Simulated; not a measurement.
**Single-point calculation of SiC₄₇ (charge +1) (part 1 of 2)**

- system: SiC₄₇ (defect cell, 48 atoms in the cell, total charge +1)
- method: DFT PBE, scalar-relativistic, plane waves, PAW, spin-polarised

The structure derives from an entry of the Crystallography Open Database.

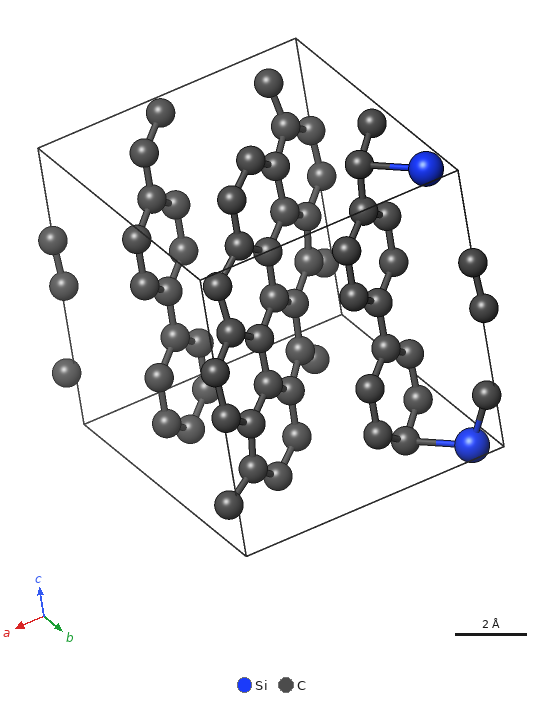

The input geometry (ball-and-stick view of the cell of the calculation, seen at an oblique angle).

### Key numbers

```csv
quantity,value
outcome,converged
electrons treated,191
free energy,−12431.8223 eV
Fermi energy,6.706 eV
gap on the k-point mesh,none (metallic)
net moment of the cell,0.24 μB
integrated absolute moment,0.40 μB
largest force (length of the vector),0.423 eV/Å
hardware,"4 threads of Arm Neoverse V2, 24 GiB of memory available, shared host"
wall time,4 min (CPU time 16 min)
peak memory,2 GiB
```

### Input
```yaml
crystal:
  lattice:
    - [3.705, -2.139083, -6.79]
    - [3.705, -2.139083, 6.79]
    - [-7.41, -4.278165, 0.0]
  atoms:
    - { symbol: Si, position: [0.0765329779, -0.0751948192, -0.0004263296], spin: 0.2 }
    - { symbol: C, position: [0.4959001785, 0.5110733173, -0.000560929] }
    - { symbol: C, position: [0.6638571391, 0.6587447975, 0.8275020253] }
    - { symbol: C, position: [0.1759399224, 0.1698350128, 0.8317287748] }
    - { symbol: C, position: [0.3206163596, 0.3479233071, 0.6660908609] }
    - { symbol: C, position: [0.8318729066, 0.8262463847, 0.6598113921] }
    - { symbol: C, position: [-0.0064080125, 0.0083956598, 0.5019916495] }
    - { symbol: C, position: [0.4911073249, 0.5057929252, 0.4968979363] }
    - { symbol: C, position: [0.6539592336, 0.6813071098, 0.332820518] }
    - { symbol: C, position: [0.1713297733, 0.1660890807, 0.3390749026] }
    - { symbol: C, position: [0.3435959745, 0.3376086922, 0.1671573853] }
    - { symbol: C, position: [0.8356265987, 0.830823857, 0.1713612162] }
    - { symbol: C, position: [0.7447265926, 0.2499126432, 0.0003234606] }
    - { symbol: C, position: [0.2328078612, 0.7630648525, 0.000305364] }
    - { symbol: C, position: [0.4106540025, 0.918707743, 0.832701576] }
    - { symbol: C, position: [0.9092217946, 0.4179440473, 0.833628533] }
    - { symbol: C, position: [0.0760657775, 0.5862807381, 0.6659094587] }
    - { symbol: C, position: [0.5783533613, 0.0842749734, 0.6670469628] }
    - { symbol: C, position: [0.7442342916, 0.2529717553, 0.5009558056] }
    - { symbol: C, position: [0.2436563981, 0.7522878787, 0.4996906116] }
    - { symbol: C, position: [0.4103854679, 0.9207784224, 0.3347349695] }
    - { symbol: C, position: [0.9116048283, 0.417578449, 0.3336078773] }
    - { symbol: C, position: [0.0758999633, 0.5846803607, 0.1670355388] }
    - { symbol: C, position: [0.5781805047, 0.0864115005, 0.1679510723] }
    - { symbol: C, position: [0.2089174855, 0.1653417704, -0.0005379194], spin: 0.2 }
    - { symbol: C, position: [0.6681135689, 0.6674960233, -0.0005620287] }
    - { symbol: C, position: [0.8360598796, 0.7938445057, 0.8134737161], spin: 0.2 }
    - { symbol: C, position: [0.3270634233, 0.3467792118, 0.8321235997] }
    - { symbol: C, position: [0.4877498885, 0.5075586658, 0.6634417793] }
    - { symbol: C, position: [1.0017946956, 0.0001791951, 0.6662617034] }
    - { symbol: C, position: [0.158402894, 0.1781934054, 0.5027526213] }
    - { symbol: C, position: [0.6551857708, 0.6748107762, 0.4961563143] }
    - { symbol: C, position: [0.8236585086, 0.843643821, 0.3354490173] }
    - { symbol: C, position: [0.3348821326, 0.333441104, 0.3326203269] }
    - { symbol: C, position: [0.4943519555, 0.5141403708, 0.1667726603] }
    - { symbol: C, position: [1.0217436983, -0.019851104, 0.1853762341], spin: 0.2 }
    - { symbol: C, position: [0.5777137026, 0.0851511834, 0.0003205883] }
    - { symbol: C, position: [0.0722832628, 0.5849760351, 0.000328619] }
    - { symbol: C, position: [0.2415598191, 0.7543499199, 0.8310001945] }
    - { symbol: C, position: [0.7447839149, 0.2499638319, 0.8336350419] }
    - { symbol: C, position: [0.9093003593, 0.4196570065, 0.6668254897] }
    - { symbol: C, position: [0.4114328257, 0.9180179846, 0.6664690618] }
    - { symbol: C, position: [0.5779999948, 0.0857349036, 0.5009927041] }
    - { symbol: C, position: [0.0773832626, 0.5850100847, 0.4996548604] }
    - { symbol: C, position: [0.2427787978, 0.7531735302, 0.3338326063] }
    - { symbol: C, position: [0.7452076656, 0.2519423532, 0.3341805145] }
    - { symbol: C, position: [0.9114466237, 0.4166843103, 0.1670206613] }
    - { symbol: C, position: [0.4107966024, 0.9237738181, 0.1696542687] }
magnetization:
  spin_polarized: true
total_charge: 1
basis:
  ecutwfc: 420
  fft_grid_basis: typed
kpoints:
  mp_grid: { grid: [2, 2, 2] }
hamiltonian:
  xc: pbe
  pseudopotentials: { kind: paw }
scf:
  occupations: { method: gaussian, width: 0.05 }
output:
  forces: true
  stress: false
  eigenvalues: true
  bader: true
  write_density: true
  volumetric_format: npy
  populations: true
```

Run as:
```bash
dft run input.yaml --threads 4 --pin off --max-ram 10240MiB --backend cpu --events-out ev --progress --plain --runs-dir out
```

### The program's output
```
Engine: dft, aarch64-unknown-linux-gnu
Pseudopotentials: kind: paw
Pseudopotential: Si, paw, valence charge 4, recommended cutoff 420 eV (normal), Si.paw
Pseudopotential: C, paw, valence charge 4, recommended cutoff 420 eV (normal), C.paw
Functional definition: PBE
  parameter kappa = 0.804
  parameter beta = 0.06672455060314922
  exchange = pbe_x(kappa = kappa, mu = beta*pi^2/3)
  correlation = pbe_c(beta = beta)
Crystal: 48 atoms, lattice volume = 430.502 Å³
Basis set: ecut = 420 eV, 8441 PW (Γ), exchange–correlation on 108×108×120 points (8 copies of the dense FFT grid, shifted against one another)
Bands: 144, of which v1, the nominal top of the filled ones, is band 96 counted from 1 (95 counted from 0)
Symmetry: 1 space group operations
Space group: P1 (ITA 1), of the structure as read, at distance tolerance 7.6e-5 Å
Magnetic group: BNS 1.1 (UNI 1), of the structure as read, at distance tolerance 7.6e-5 Å
k-points: 8
Non-local potential: Si, projectors of the file, l = 0: 2, l = 1: 2, l = 2: 2
Non-local potential: C, projectors of the file, l = 0: 2, l = 1: 2, l = 2: 1
PAW form: soft (Blöchl's): semilocal exchange-correlation on the pseudo side does not see the compensation charge
PAW one-centre angular grid: Si, 110 points (default); XC on 64 Gauss nodes
PAW one-centre angular grid: C, 110 points (default); XC on 64 Gauss nodes
Initial density: superposition of atomic densities (chi_scale 0.1, normalization cell, long waves kept (reshape's long-wave potential 0.13 eV rms))
Starting moments: Σ|m| = 0.8 μB on 4 of 48 sites
Initial wavefunctions: pseudopotential atomic-orbital guess
Functional: x = pbe(κ = 0.804, μ = 0.2195149727645171), c = pbe(β = 0.06672455060314922)
SCF iter   1: F=—  HF=-12459.262214 eV  |F-HF|=—  |Δ(HF+E_count)|=         —  Δρ=6.77e-2 (↑6.62e-2 ↓6.77e-2)  dr2=7.09e1  dr2_m=3.38e-2  M=0.226 μB ∫|m|=0.328 μB  β_m=0.30  ethr=3.10e-3  ⟨swp⟩=6.0  Hψ=10358  notcnv=0  defer=419
preconditioner: auto → Kerker (q_TF=auto, 2.383 Å⁻¹)  [metal: Δε(μ)=0.013 eV  Ē_g=15.981 eV  σ=0.050 eV  W_gap=0.15  n_scr=94 (ndim 8)  ℏωp=24.7 eV  f_vac=0.000  D(μ)=6.24/eV (n_scr^D=26)]
spin=Collinear: Kerker preconditioning applied to the charge; magnetization (m = ρ↑ − ρ↓) channel mixes plain (no charge-response kernel on spin).
SCF iter   2: F=—  HF=-12448.415432 eV  |F-HF|=—  |Δ(HF+E_count)|=    1.08e1  Δρ=4.98e-2 (↑4.88e-2 ↓4.98e-2)  dr2=4.14e1  dr2_m=1.81e-2  M=0.153 μB ∫|m|=0.251 μB  β_m=0.30  ethr=3.10e-3  ⟨swp⟩=2.9  Hψ=4213  notcnv=0  defer=682
SCF iter   3: F=—  HF=-12431.653537 eV  |F-HF|=—  |Δ(HF+E_count)|=    1.68e1  Δρ=1.15e-2 (↑1.15e-2 ↓1.07e-2)  dr2=2.73e0  dr2_m=1.22e-2  M=0.014 μB ∫|m|=0.137 μB  β_m=0.30  ethr=3.10e-3  ⟨swp⟩=3.6  Hψ=3330  notcnv=0  defer=682
SCF iter   4: F=—  HF=-12431.631932 eV  |F-HF|=—  |Δ(HF+E_count)|=   2.16e-2  Δρ=6.53e-3 (↑6.53e-3 ↓6.46e-3)  dr2=1.04e0  dr2_m=6.71e-3  M=0.013 μB ∫|m|=0.113 μB  β_m=0.30  ethr=1.43e-3  ⟨swp⟩=2.0  Hψ=2733  notcnv=0  defer=693
SCF iter   5: F=—  HF=-12431.732033 eV  |F-HF|=—  |Δ(HF+E_count)|=   1.00e-1  Δρ=4.23e-3 (↑3.43e-3 ↓4.23e-3)  dr2=3.64e-1  dr2_m=3.55e-3  M=0.012 μB ∫|m|=0.096 μB  β_m=0.30  ethr=5.45e-4  ⟨swp⟩=2.0  Hψ=2780  notcnv=0  defer=693
SCF iter   6: F=—  HF=-12431.779937 eV  |F-HF|=—  |Δ(HF+E_count)|=   4.79e-2  Δρ=1.73e-3 (↑1.73e-3 ↓1.73e-3)  dr2=4.76e-2  dr2_m=2.02e-3  M=0.011 μB ∫|m|=0.081 μB  β_m=0.30  ethr=1.91e-4  ⟨swp⟩=2.8  Hψ=3087  notcnv=0  defer=693
SCF iter   7: F=—  HF=-12431.799516 eV  |F-HF|=—  |Δ(HF+E_count)|=   1.96e-2  Δρ=1.27e-3 (↑1.15e-3 ↓1.27e-3)  dr2=2.03e-2  dr2_m=1.16e-3  M=0.011 μB ∫|m|=0.070 μB  β_m=0.30  ethr=2.49e-5  ⟨swp⟩=2.0  Hψ=2359  notcnv=0  defer=693
Mixer restart at iter 7: flushing history
spin-set hold released at iteration 7 (site moments contracting): the magnetisation degrees of freedom join the quasi-Newton model from the next iteration; the mixer history was flushed
SCF iter   8: F=—  HF=-12431.808388 eV  |F-HF|=—  |Δ(HF+E_count)|=   8.87e-3  Δρ=9.64e-4 (↑8.94e-4 ↓9.64e-4)  dr2=1.43e-2  dr2_m=6.75e-4  M=0.011 μB ∫|m|=0.062 μB  β_m=0.65  ethr=1.06e-5  ⟨swp⟩=1.0  Hψ=1611  notcnv=0  defer=693
preconditioner: auto → Resta (q_TF=auto, 2.383 Å⁻¹)  ε∞=3.5  [insulator: Δε(μ)=0.340 eV  Ē_g=15.523 eV  σ=0.050 eV  W_gap=0.57  n_scr=94 (ndim 8)  ℏωp=24.7 eV  f_vac=0.015  D(μ)=8.08/eV (n_scr^D=44)  ε∞_Penn≈3.5]
spin=Collinear: Resta preconditioning applied to the charge; magnetization (m = ρ↑ − ρ↓) channel mixes plain (no charge-response kernel on spin).
SCF iter   9: F=—  HF=-12431.820956 eV  |F-HF|=—  |Δ(HF+E_count)|=   1.26e-2  Δρ=1.85e-4 (↑1.76e-4 ↓1.85e-4)  dr2=1.08e-3  dr2_m=1.17e-5  M=0.013 μB ∫|m|=0.032 μB  β_m=0.82  ethr=7.48e-6  ⟨swp⟩=2.0  Hψ=3115  notcnv=0  defer=693
SCF iter  10: F=—  HF=-12431.821405 eV  |F-HF|=—  |Δ(HF+E_count)|=   4.49e-4  Δρ=9.75e-5 (↑9.75e-5 ↓8.65e-5)  dr2=2.44e-4  dr2_m=2.79e-6  M=0.018 μB ∫|m|=0.029 μB  β_m=0.81  ethr=5.65e-7  ⟨swp⟩=2.2  Hψ=3338  notcnv=0  defer=689
SCF iter  11: F=—  HF=-12431.821418 eV  |F-HF|=—  |Δ(HF+E_count)|=   1.27e-5  Δρ=5.05e-5 (↑4.87e-5 ↓5.05e-5)  dr2=4.39e-5  dr2_m=2.55e-6  M=0.022 μB ∫|m|=0.032 μB  β_m=0.74  ethr=1.28e-7  ⟨swp⟩=2.0  Hψ=2940  notcnv=0  defer=689
SCF iter  12: F=—  HF=-12431.821274 eV  |F-HF|=—  |Δ(HF+E_count)|=   1.45e-4  Δρ=3.68e-5 (↑3.68e-5 ↓3.56e-5)  dr2=1.19e-5  dr2_m=3.24e-6  M=0.026 μB ∫|m|=0.036 μB  β_m=0.72  ethr=2.30e-8  ⟨swp⟩=2.0  Hψ=3096  notcnv=0  defer=689
SCF iter  13: F=—  HF=-12431.821278 eV  |F-HF|=—  |Δ(HF+E_count)|=   4.44e-6  Δρ=3.54e-5 (↑3.54e-5 ↓3.26e-5)  dr2=6.68e-7  dr2_m=4.45e-6  M=0.030 μB ∫|m|=0.042 μB  β_m=0.86  ethr=6.22e-9  ⟨swp⟩=2.0  Hψ=3028  notcnv=0  defer=689
SCF iter  14: F=—  HF=-12431.821289 eV  |F-HF|=—  |Δ(HF+E_count)|=   1.08e-5  Δρ=4.26e-5 (↑4.19e-5 ↓4.26e-5)  dr2=1.00e-7  dr2_m=7.02e-6  M=0.038 μB ∫|m|=0.053 μB  β_m=0.86  ethr=3.50e-10  ⟨swp⟩=3.0  Hψ=4128  notcnv=0  defer=689
SCF iter  15: F=—  HF=-12431.821288 eV  |F-HF|=—  |Δ(HF+E_count)|=   4.15e-7  Δρ=4.29e-5 (↑4.10e-5 ↓4.29e-5)  dr2=1.73e-7  dr2_m=6.91e-6  M=0.038 μB ∫|m|=0.053 μB  β_m=0.93  ethr=5.24e-11  ⟨swp⟩=22.3  Hψ=18915  notcnv=0
SCF iter  16: F=—  HF=-12431.821266 eV  |F-HF|=—  |Δ(HF+E_count)|=   2.23e-5  Δρ=1.89e-5 (↑1.89e-5 ↓1.77e-5)  dr2=7.83e-8  dr2_m=1.31e-6  M=0.016 μB ∫|m|=0.023 μB  β_m=0.96  ethr=5.24e-11  ⟨swp⟩=4.6  Hψ=11370  notcnv=0
SCF iter  17: F=-12431.821286 eV  HF=-12431.821281 eV  |F-HF|=5.50e-6  |Δ(HF+E_count)|=   1.47e-5  Δρ=3.61e-5 (↑3.61e-5 ↓3.53e-5)  dr2=4.78e-8  dr2_m=5.01e-6  M=0.032 μB ∫|m|=0.045 μB  β_m=0.98  ethr=4.10e-11  ⟨swp⟩=6.1  Hψ=9992  notcnv=0  recentre
SCF iter  18: F=-12431.821286 eV  HF=-12431.821281 eV  |F-HF|=5.48e-6  |Δ(HF+E_count)|=   8.85e-8  Δρ=3.57e-5 (↑3.57e-5 ↓3.55e-5)  dr2=3.30e-8  dr2_m=4.99e-6  M=0.032 μB ∫|m|=0.045 μB  β_m=0.89  ethr=2.50e-11  ⟨swp⟩=3.1  Hψ=5364  notcnv=0
SCF iter  19: F=-12431.821314 eV  HF=-12431.821303 eV  |F-HF|=1.15e-5  |Δ(HF+E_count)|=   2.22e-5  Δρ=5.18e-5 (↑5.18e-5 ↓5.11e-5)  dr2=2.71e-8  dr2_m=1.04e-5  M=0.047 μB ∫|m|=0.065 μB  β_m=0.79  ethr=1.73e-11  ⟨swp⟩=6.6  Hψ=10100  notcnv=0
SCF iter  20: F=-12431.821396 eV  HF=-12431.821368 eV  |F-HF|=2.78e-5  |Δ(HF+E_count)|=   6.55e-5  Δρ=8.02e-5 (↑8.02e-5 ↓8.00e-5)  dr2=2.72e-8  dr2_m=2.53e-5  M=0.075 μB ∫|m|=0.105 μB  β_m=0.90  ethr=1.42e-11  ⟨swp⟩=7.8  Hψ=10967  notcnv=0
SCF iter  21: F=-12431.821632 eV  HF=-12431.821567 eV  |F-HF|=6.48e-5  |Δ(HF+E_count)|=   1.98e-4  Δρ=1.23e-4 (↑1.23e-4 ↓1.22e-4)  dr2=2.05e-7  dr2_m=5.93e-5  M=0.125 μB ∫|m|=0.178 μB  β_m=0.95  ethr=1.42e-11  ⟨swp⟩=9.2  Hψ=12580  notcnv=0
SCF iter  22: F=-12431.822109 eV  HF=-12431.822047 eV  |F-HF|=6.13e-5  |Δ(HF+E_count)|=   4.81e-4  Δρ=1.36e-4 (↑1.36e-4 ↓1.31e-4)  dr2=1.35e-5  dr2_m=6.80e-5  M=0.200 μB ∫|m|=0.296 μB  β_m=0.66  ethr=1.42e-11  ⟨swp⟩=5.4  Hψ=7529  notcnv=0
SCF iter  23: F=-12431.822327 eV  HF=-12431.822288 eV  |F-HF|=3.92e-5  |Δ(HF+E_count)|=   2.40e-4  Δρ=1.12e-4 (↑1.04e-4 ↓1.12e-4)  dr2=9.23e-6  dr2_m=4.46e-5  M=0.240 μB ∫|m|=0.400 μB  β_m=0.34  ethr=1.42e-11  ⟨swp⟩=5.9  Hψ=7684  notcnv=0
SCF iter  24: F=-12431.821886 eV  HF=-12431.821802 eV  |F-HF|=8.34e-5  |Δ(HF+E_count)|=   4.85e-4  Δρ=1.42e-4 (↑1.38e-4 ↓1.42e-4)  dr2=1.84e-6  dr2_m=7.70e-5  M=0.164 μB ∫|m|=0.242 μB  β_m=0.57  ethr=1.42e-11  ⟨swp⟩=5.7  Hψ=7907  notcnv=0  recentre
SCF iter  25: F=-12431.822247 eV  HF=-12431.822205 eV  |F-HF|=4.18e-5  |Δ(HF+E_count)|=   4.02e-4  Δρ=1.00e-4 (↑1.00e-4 ↓9.88e-5)  dr2=6.20e-7  dr2_m=3.88e-5  M=0.215 μB ∫|m|=0.338 μB  β_m=0.57  ethr=1.42e-11  ⟨swp⟩=5.1  Hψ=7388  notcnv=0  recentre
SCF iter  26: F=-12431.822309 eV  HF=-12431.822264 eV  |F-HF|=4.44e-5  |Δ(HF+E_count)|=   5.95e-5  Δρ=1.01e-4 (↑1.01e-4 ↓9.94e-5)  dr2=3.12e-7  dr2_m=3.96e-5  M=0.244 μB ∫|m|=0.437 μB  β_m=0.44  ethr=1.42e-11  ⟨swp⟩=5.9  Hψ=7708  notcnv=0  recentre
SCF iter  27: F=-12431.822343 eV  HF=-12431.822339 eV  |F-HF|=3.46e-6  |Δ(HF+E_count)|=   7.47e-5  Δρ=3.31e-5 (↑3.10e-5 ↓3.31e-5)  dr2=9.27e-7  dr2_m=3.90e-6  M=0.239 μB ∫|m|=0.406 μB  β_m=0.78  ethr=1.42e-11  ⟨swp⟩=5.0  Hψ=6635  notcnv=0
SCF iter  28: F=-12431.822342 eV  HF=-12431.822340 eV  |F-HF|=1.81e-6  |Δ(HF+E_count)|=   1.37e-6  Δρ=2.05e-5 (↑2.05e-5 ↓2.03e-5)  dr2=1.25e-8  dr2_m=1.65e-6  M=0.234 μB ∫|m|=0.394 μB  β_m=0.87  ethr=1.42e-11  ⟨swp⟩=6.6  Hψ=13192  notcnv=0
SCF iter  29: F=-12431.822345 eV  HF=-12431.822345 eV  |F-HF|=4.07e-9  |Δ(HF+E_count)|=   4.13e-6  Δρ=1.20e-6 (↑1.20e-6 ↓1.08e-6)  dr2=2.75e-9  dr2_m=4.78e-9  M=0.237 μB ∫|m|=0.404 μB  β_m=0.94  ethr=6.53e-12  ⟨swp⟩=6.1  Hψ=9973  notcnv=0
SCF iter  30: F=-12431.822345 eV  HF=-12431.822345 eV  |F-HF|=3.51e-9  |Δ(HF+E_count)|=   1.82e-9  Δρ=1.01e-6 (↑1.01e-6 ↓8.97e-7)  dr2=6.11e-10  dr2_m=3.50e-9  M=0.237 μB ∫|m|=0.404 μB  β_m=0.96  ethr=1.44e-12  ⟨swp⟩=2.8  Hψ=3998  notcnv=0
SCF iter  31: F=-12431.822345 eV  HF=-12431.822345 eV  |F-HF|=1.78e-9  |Δ(HF+E_count)|=   3.92e-9  Δρ=6.82e-7 (↑6.62e-7 ↓6.82e-7)  dr2=1.86e-10  dr2_m=1.75e-9  M=0.237 μB ∫|m|=0.404 μB  β_m=0.86  ethr=1.00e-12  ⟨swp⟩=2.1  Hψ=3899  notcnv=0
SCF iter  32: F=-12431.822345 eV  HF=-12431.822345 eV  |F-HF|=1.09e-11  |Δ(HF+E_count)|=   4.08e-9  Δρ=7.09e-8 (↑7.09e-8 ↓6.28e-8)  dr2=7.43e-12  dr2_m=1.66e-11  M=0.237 μB ∫|m|=0.404 μB  ethr=1.00e-12  ⟨swp⟩=3.0  Hψ=5219  notcnv=0
SCF 1 converged in 32 iterations: F = -12431.822345 eV  dr2 = 7.43e-12
  greatest PAW one-centre occupation: 0.679 electrons in one spin orbital (limit 2), on the C atom at site 4 (counted from 0), in its partial waves of l = 0
```

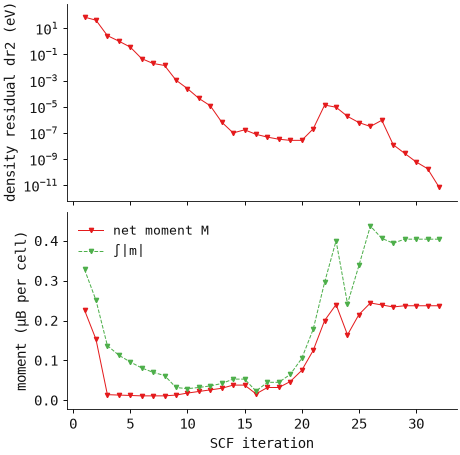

Convergence of the self-consistent field: density residual dr2 and magnetic moment against the SCF iteration. The residual falls unevenly and jumps up by a factor of two or more 3 times on the way down. The net moment starts and ends at 0.2 μB per cell.

```
at 7 of the mixer's solves, the last at iteration 22, it left a direction of its history that read negative out of its fit and stepped the other way along it
SCF converged after 32 iterations
Magnetization: 0.2369 μB (95.6185 up, 95.3815 down)
Absolute magnetization: 0.4038 μB (∫|ρ↑−ρ↓|, with the PAW one-centre terms)
Spin contamination: 0.0011 ħ² per cell (⟨S²⟩ above its minimum at these occupations)
Per-site moments (μB) at R_I (Å): [(0.00045675016602105277, 0.7242718370359053), (9.216184471976853e-5, 0.5816442533255711), (0.00014240585901705661, 0.5781024076131059), (0.00014097590281920053, 0.5781533227440538), (0.00011383713724021228, 0.5815843778083483), (0.0001460967753501861, 0.5780387350152637), (9.590906567955108e-5, 0.5816220214873383), (9.617648226001343e-5, 0.5815914836031856), (0.00011420548046903073, 0.5815995859738007), (0.00014618891052429022, 0.5779642004960007), (0.0001410791770692197, 0.5781110842470023), (0.00014275549756217725, 0.5781103173179252), (-0.003992293337210438, 0.5855254562428656), (-0.002743019536507803, 0.599592176219098), (-0.0036356280561362178, 0.5856280690624492), (-0.00357982416674265, 0.5855753792483436), (-0.003636320984781088, 0.5857367052128775), (-0.003973737997676413, 0.5869585636103287), (-0.004005332768103854, 0.5854629276013085), (-0.004010487873575967, 0.5854215151967718), (-0.003619982064885368, 0.5857237848169994), (-0.003974784519510146, 0.586970512577647), (-0.003573186372570874, 0.5855839712342408), (-0.0036268656022522758, 0.5855831499063148), (-0.00022130628989484307, 0.5781110842470023), (-0.00021411469819409805, 0.5816442533255711), (-0.0002222670325724517, 0.5780387350152637), (-0.00010121830388817335, 0.5817762554336835), (-0.00011535106785177514, 0.581773737793342), (-0.00033614730324663453, 0.5816220214873383), (-8.011792455855399e-5, 0.5815843778083483), (-8.133426822483446e-5, 0.5815995859738007), (-9.88064861196606e-5, 0.5817407937641825), (-0.0003229439483322535, 0.5815914836031856), (-0.0001188617714005318, 0.5818102414327709), (-0.0002272572853093563, 0.5779642004960007), (0.01093318320630345, 0.5855254562428656), (0.010562441597990715, 0.5855753792483436), (0.010955142160557077, 0.5856280690624492), (0.011151759007204564, 0.5867279932520402), (0.011220193578580449, 0.5854629276013085), (0.011246709488696265, 0.5868084239106746), (0.010788138212022944, 0.5869006691236653), (0.010799898413892929, 0.5868794474819959), (0.011199637028489258, 0.5854215151967718), (0.011218324851779033, 0.5868070328828046), (0.01116732096900366, 0.5867454959045554), (0.010949711509391395, 0.5855831499063148)]
Free energy (F): -12431.822345 eV
Harris-Foulkes:  -12431.822345 eV  (|F-HF|=1.09e-11)
Internal energy: -12431.815452 eV  (E = F + TS)
E sigma→0 (E₀):  -12431.818898 eV
```
